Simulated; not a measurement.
# CH3+ (triplet): one geometry, many settings at distance C1–H3 = 0.982 Å

Aim: run CH3+ (triplet) at one geometry under a spread of methods and options, and see what each costs and gives.

Method: the settings change from run to run; program: unnamed code, Gaussian basis.

14 further runs of the same task are left out: 11 that didn't finish, 3 set aside as unsound or not needed.

## Step 1: What is computed

The geometry derives from a PBE0/def2-TZVP stationary point (not a proven minimum). One bond is set to the value named and the two fragments are kept rigid.

4 atoms, charge 1, spin multiplicity 3.

Atoms are counted from 1 here; the program's logs count them from 0.

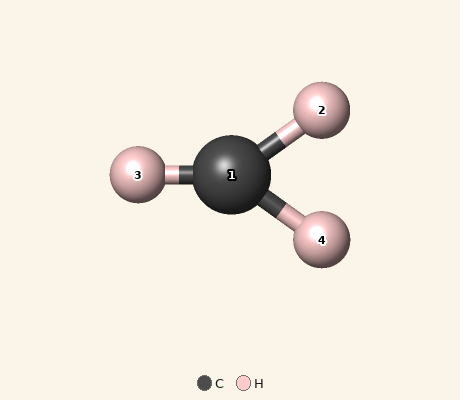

The structure; carbon dark grey, hydrogen pink; atoms are numbered from 1 in the order of the file.

## Step 2: CCSDT(Q) on ROHF/def2-SVP

Input file in.yaml:

```yaml
crystal:
  periodic: [false, false, false]
  atoms:
    - {symbol: C, position_ang: [0.000000, 0.000000, 0.061549]}
    - {symbol: H, position_ang: [0.000000, 0.683459, -0.888486]}
    - {symbol: H, position_ang: [0.000000, 0.000000, 1.043549]}
    - {symbol: H, position_ang: [0.000000, -0.683459, -0.888486]}
basis:
  gaussian: {orbitals: def2-SVP}
total_charge: 1
magnetization: {spin_polarized: false, initial_magnetization: 2}
correlation: {method: ccsdt_q, electrons: all}
scf: {lower_state_search: light}
```

The run is started by

```bash
> dft run in.yaml --threads 1 --pin off --events-out ev --progress --plain --max-ram 2393MiB
```

What it wrote:

```text
Functional definition: HF
  name "HF"
  cite "Fock, Z. Phys. 61, 126 (1930) doi:10.1007/BF01340294"
  parent pbe
  exchange = exact_x
  correlation = 0
514 factors; integrals over basis functions are off by at most 2.6e-7 eV
mean field evaluation 1: about -1061.9813 eV, gradient 1.5e1 eV
mean field evaluation 2: about -1061.9825 eV, gradient 1.5e1 eV
mean field evaluation 4: about -1062.7383 eV, gradient 8.9e-1 eV
mean field evaluation 8: about -1062.7418 eV, gradient 7.7e-5 eV
mean field evaluation 16: about -1062.7418 eV, gradient 7.3e-7 eV
mean field -1062.74180773 eV, -39.0550410816 hartree, gradient 7.3e-7 eV, S^2 2.000000; 0 other end points of the search recorded, 0 dependent functions left out
reference -1062.74180773 eV, -39.0550410816 hartree; 5, 3 occupied and 24, 26 virtual orbitals, 514 factors
second order -2.79524622 eV of doubles, -0.10349921 eV of singles
cycle   1  -3.32387910 eV  change   -4.2e-1 eV  update   4.1e-2
cycle   2  -3.52015911 eV  change   -2.0e-1 eV  update   1.6e-2
cycle   3  -3.52209717 eV  change   -1.9e-3 eV  update   4.1e-3
cycle   4  -3.52464656 eV  change   -2.5e-3 eV  update   1.7e-3
cycle   5  -3.52460826 eV  change    3.8e-5 eV  update   5.8e-4
cycle   6  -3.52454147 eV  change    6.7e-5 eV  update   1.9e-4
cycle   7  -3.52471125 eV  change   -1.7e-4 eV  update   6.4e-5
cycle   8  -3.52470933 eV  change    1.9e-6 eV  update   1.9e-5
cycle   9  -3.52469356 eV  change    1.6e-5 eV  update   7.0e-6
cycle  10  -3.52469659 eV  change   -3.0e-6 eV  update   2.5e-6
cycle  11  -3.52469811 eV  change   -1.5e-6 eV  update   1.1e-6
cycle  12  -3.52469756 eV  change    5.5e-7 eV  update   3.4e-7
perturbative correction -0.00185397 eV, -0.0000681321 hartree
Total energy: -1066.26835926 eV, -39.1846394600 hartree
```

It took 3.5 s on 1 thread of Intel Xeon Platinum 8488C, shared host.

From the report: correlation -3.5266 eV; T1 0.016; largest double amplitude 0.04.

## Step 3: BCCD/cc-pVDZ

Input file in.yaml:

```yaml
crystal:
  periodic: [false, false, false]
  atoms:
    - {symbol: C, position_ang: [0.000000, 0.000000, 0.061549]}
    - {symbol: H, position_ang: [0.000000, 0.683459, -0.888486]}
    - {symbol: H, position_ang: [0.000000, 0.000000, 1.043549]}
    - {symbol: H, position_ang: [0.000000, -0.683459, -0.888486]}
basis:
  gaussian: {orbitals: cc-pVDZ}
total_charge: 1
magnetization: {spin_polarized: true, initial_magnetization: 2}
hamiltonian: {xc: {name: B3LYP}}
correlation: {method: bccd, electrons: outside_noble_gas}
accuracy: high
output: {forces: true}
```

The command is unchanged.

What it wrote (excerpt; [...] marks lines left out):

```text
Functional definition: B3LYP
  name "B3LYP"
  cite "Stephens, Devlin, Chabalowski & Frisch, J. Phys. Chem. 98, 11623 (1994) doi:10.1021/j100096a001"
  cite "Becke, Phys. Rev. A 38, 3098 (1988) doi:10.1103/PhysRevA.38.3098"
  cite "Lee, Yang & Parr, Phys. Rev. B 37, 785 (1988) doi:10.1103/PhysRevB.37.785"
  cite "Vosko, Wilk & Nusair, Can. J. Phys. 58, 1200 (1980) doi:10.1139/p80-159"
[...]
582 factors; integrals over basis functions are off by at most 3.2e-9 eV
[...]
mean field -1070.33004287 eV, -39.3339035799 hartree, gradient 6.9e-8 eV, S^2 2.005123; 0 other end points of the search recorded, 0 dependent functions left out
1 core orbitals not correlated: weight in the atoms' cores, before any rotation towards them, 1.000 or more for the frozen orbitals, at most 0.000 for the correlated occupied ones
reference -1063.73033600 eV, -39.0913688258 hartree; 4, 2 occupied and 24, 26 virtual orbitals, 582 factors
second order -2.68187142 eV of doubles, -0.06550663 eV of singles
cycle   1  -3.16321401 eV  change   -4.2e-1 eV  update   3.7e-2
[...]
cycle  19  -3.29389049 eV  change   2.6e-10 eV  update  2.6e-10
[...]
Total energy: -1067.02422649 eV, -39.2124170686 hartree
Atom 0 at     0.000000     0.000000     0.061549 Å, force     0.000000     0.000000    -5.777413 eV/Å
Atom 1 at     0.000000     0.683459    -0.888486 Å, force    -0.000000     0.083972    -0.061370 eV/Å
Atom 2 at     0.000000     0.000000     1.043549 Å, force    -0.000000    -0.000000     5.900152 eV/Å
Atom 3 at     0.000000    -0.683459    -0.888486 Å, force    -0.000000    -0.083972    -0.061370 eV/Å
Dipole moment:     0.000000    -0.000000    -0.326405 e Å
```

Wall time 3 s (1 thread of Intel Xeon Platinum 8488C, shared host).

From the report: ⟨S²⟩ of the determinant 2.005 (pure triplet: 2.00); correlation -3.2939 eV; largest double amplitude 0.04.

## Step 4: CCSD/cc-pVDZ

in.yaml: that of step 3 with these lines changed.

```diff
@@ -10,6 +10,7 @@
 total_charge: 1
-magnetization: {spin_polarized: true, initial_magnetization: 2}
-hamiltonian: {xc: {name: B3LYP}}
-correlation: {method: bccd, electrons: outside_noble_gas}
+magnetization: {spin_polarized: false, initial_magnetization: 2}
+hamiltonian: {xc: {name: PBE0}}
+correlation: {method: ccsd, electrons: outside_noble_gas}
 accuracy: high
+scf: {omitted_lower_state_checks: [cluster_reference]}
 output: {forces: true}
```

Launched as before.

What it wrote (excerpt; [...] marks lines left out):

```text
Functional definition: PBE0
  name "PBE0"
  cite "Adamo & Barone, J. Chem. Phys. 110, 6158 (1999) doi:10.1063/1.478522"
  cite "Perdew, Burke & Ernzerhof, Phys. Rev. Lett. 77, 3865 (1996) doi:10.1103/PhysRevLett.77.3865"
  parent pbe
[...]
582 factors; integrals over basis functions are off by at most 3.2e-9 eV
[...]
mean field -1068.85536190 eV, -39.2797100535 hartree, gradient 2.0e-8 eV, S^2 2.000000; 0 other end points of the search recorded, 0 dependent functions left out
1 core orbitals not correlated: weight in the atoms' cores, before any rotation towards them, 1.000 or more for the frozen orbitals, at most 0.000 for the correlated occupied ones
reference -1063.60928171 eV, -39.0869201625 hartree; 4, 2 occupied and 24, 26 virtual orbitals, 582 factors
second order -2.71886450 eV of doubles, -0.13509312 eV of singles
cycle   1  -3.28746831 eV  change   -4.3e-1 eV  update   3.7e-2
[...]
cycle  19  -3.41600574 eV  change   6.1e-11 eV  update  3.0e-10
[...]
Total energy: -1067.02528745 eV, -39.2124560579 hartree
Atom 0 at     0.000000     0.000000     0.061549 Å, force    -0.000000     0.000000    -5.777981 eV/Å
Atom 1 at     0.000000     0.683459    -0.888486 Å, force    -0.000000     0.083748    -0.060340 eV/Å
Atom 2 at     0.000000     0.000000     1.043549 Å, force    -0.000000    -0.000000     5.898661 eV/Å
Atom 3 at     0.000000    -0.683459    -0.888486 Å, force     0.000000    -0.083748    -0.060340 eV/Å
Dipole moment:     0.000000    -0.000000    -0.326491 e Å
Checks for a lower state left out: cluster_reference
```

Wall time 2.4 s (1 thread of Intel Xeon Platinum 8488C, shared host).

From the report: correlation -3.4160 eV; T1 0.019; largest double amplitude 0.04. The orbitals are Kohn-Sham ones, so correlation energy and T1 don't compare with those on Hartree-Fock orbitals.

## Step 5: CCSDT(Q)/B on ROHF/cc-pVDZ

in.yaml: that of step 4 with these lines changed.

```diff
@@ -11,6 +11,4 @@
 magnetization: {spin_polarized: false, initial_magnetization: 2}
-hamiltonian: {xc: {name: PBE0}}
-correlation: {method: ccsd, electrons: outside_noble_gas}
-accuracy: high
-scf: {omitted_lower_state_checks: [cluster_reference]}
+correlation: {method: ccsdt_q_b, electrons: valence}
+scf: {lower_state_search: off}
 output: {forces: true}
```

Same command.

What it wrote (excerpt; [...] marks lines left out):

```text
Functional definition: HF
  name "HF"
  cite "Fock, Z. Phys. 61, 126 (1930) doi:10.1007/BF01340294"
  parent pbe
[...]
508 factors; integrals over basis functions are off by at most 2.0e-7 eV
[...]
mean field -1063.66102266 eV, -39.0888216072 hartree, gradient 6.5e-7 eV, S^2 2.000000; 0 other end points of the search recorded, 0 dependent functions left out
1 core orbitals not correlated: weight in the atoms' cores, before any rotation towards them, 1.000 or more for the frozen orbitals, at most 0.000 for the correlated occupied ones
reference -1063.66102266 eV, -39.0888216072 hartree; 4, 2 occupied and 24, 26 virtual orbitals, 508 factors
second order -2.69343219 eV of doubles, -0.10197817 eV of singles
cycle   1  -3.24065379 eV  change   -4.4e-1 eV  update   4.2e-2
[...]
cycle  13  -3.44661587 eV  change    3.0e-7 eV  update   1.2e-7
perturbative correction -0.00205440 eV, -0.0000754977 hartree
[...]
Total energy: -1067.10969293 eV, -39.2155579021 hartree
Atom 0 at     0.000000     0.000000     0.061549 Å, force     0.000000    -0.000000    -5.758504 eV/Å
Atom 1 at     0.000000     0.683459    -0.888486 Å, force    -0.000000     0.101030    -0.089482 eV/Å
Atom 2 at     0.000000     0.000000     1.043549 Å, force    -0.000000    -0.000000     5.937467 eV/Å
Atom 3 at     0.000000    -0.683459    -0.888486 Å, force    -0.000000    -0.101030    -0.089482 eV/Å
Dipole moment:     0.000000     0.000000    -0.325070 e Å
Checks for a lower state left out: starts, cluster_reference, orbital_swaps, neighbouring_geometries, increment
```

Wall time 13 s (1 thread of Intel Xeon Platinum 8488C, shared host); peak memory 0.32 GiB.

From the report: correlation -3.4487 eV; T1 0.018; largest double amplitude 0.04.

## Step 6: All runs side by side

Where basis and cores are those of an earlier FCI/cc-pVDZ run (-1067.1097 eV), and the state is the same kind, the miss against it is given.

| level | correlated | functions | energy (eV) | from FCI (meV) | time |
| --- | --- | --- | --- | --- | --- |
| CCSDT(Q) on ROHF/def2-SVP | all | 29 | -1066.2684 |  | 3.5 s |
| BCCD/cc-pVDZ (on B3LYP orbitals) | outside noble gas | 29 | -1067.0242 | 85.4 | 3 s |
| CCSD/cc-pVDZ (on PBE0 orbitals) | outside noble gas | 29 | -1067.0253 | 84.4 | 2.4 s |
| CCSDT(Q)/B on ROHF/cc-pVDZ | valence | 29 | -1067.1097 | 0.0 | 13 s |

## Step 7: Results

| quantity | value |
| --- | --- |
| runs | 4 |
| quickest | CCSD/cc-pVDZ (on PBE0 orbitals), 2.4 s |
| slowest | CCSDT(Q)/B on ROHF/cc-pVDZ, 13 s |

What this shows: Total energies in different bases, with other cores or another treatment of relativity can't be set against each other. CCSDT(Q)/B on ROHF/cc-pVDZ took 5 times as long as CCSD/cc-pVDZ (on PBE0 orbitals); the jobs differ in more than the method. Among the correlated runs with a miss given, it spans -0 to +85 meV. Cores frozen from Kohn-Sham orbitals shift the total energy.
